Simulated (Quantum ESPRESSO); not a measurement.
# The Ni K absorption edge of BeNi: what the core hole does

BeNi (space group Pm3̄m, No. 221), with a = 2.587 Å. Nearest to the absorbing atom are eight Be at 2.24 Å and six Ni at 2.59 Å. Quantum ESPRESSO's XSpectra gave the spectrum, with LDA and dipole transitions into the empty bands. Each line is drawn as a Lorentzian of 0.72 eV half width that widens to 1.75 eV at 25 eV.

Both curves are for the same site and scaled to the same mean over the first 20 eV, so a change of the whole doesn't show. Each counts energy from its own Fermi level.

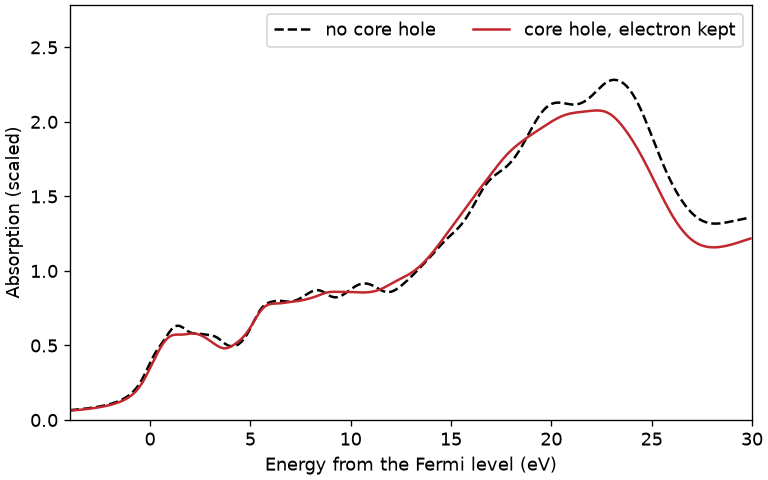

Point by point the curves differ by up to 14 % of the greatest height. A strong maximum moves from 23.1 to 22.3 eV. Quadrupole transitions into the 3d states, which add to the pre-edge, are left out. The cell is small for a core hole: its images are 5.8 Å away. The run started from a magnetic order, but its moments vanished. The run says nothing on whether this crystal structure is the stable one.

Values given without a source come from calculations.

Measured cost of the runs behind these results (BeNi, cutoff 47 Ry), all on 4 MPI ranks of Arm Neoverse V2, shared host:

| program | run | level | atoms | k-mesh | core hole | wall time |
| --- | --- | --- | --- | --- | --- | --- |
| Quantum ESPRESSO's pw.x | SCF | LDA, spin-polarised | 2 | 10×10×10 | – | 4.3 s |
| Quantum ESPRESSO's xspectra.x | absorption spectrum | LDA | 2 | 9×9×9 | – | 15 s |
| Quantum ESPRESSO's pw.x | SCF | LDA, spin-polarised | 18 | 5×5×5 | XCH | 8.2 min |
| Quantum ESPRESSO's xspectra.x | absorption spectrum | LDA | 18 | 5×5×5 | XCH | 3.2 min |

Each time is that of one step. Some steps read the files of earlier runs, which need not all be listed here.

[This study's Quantum ESPRESSO runs used version 7.5.]
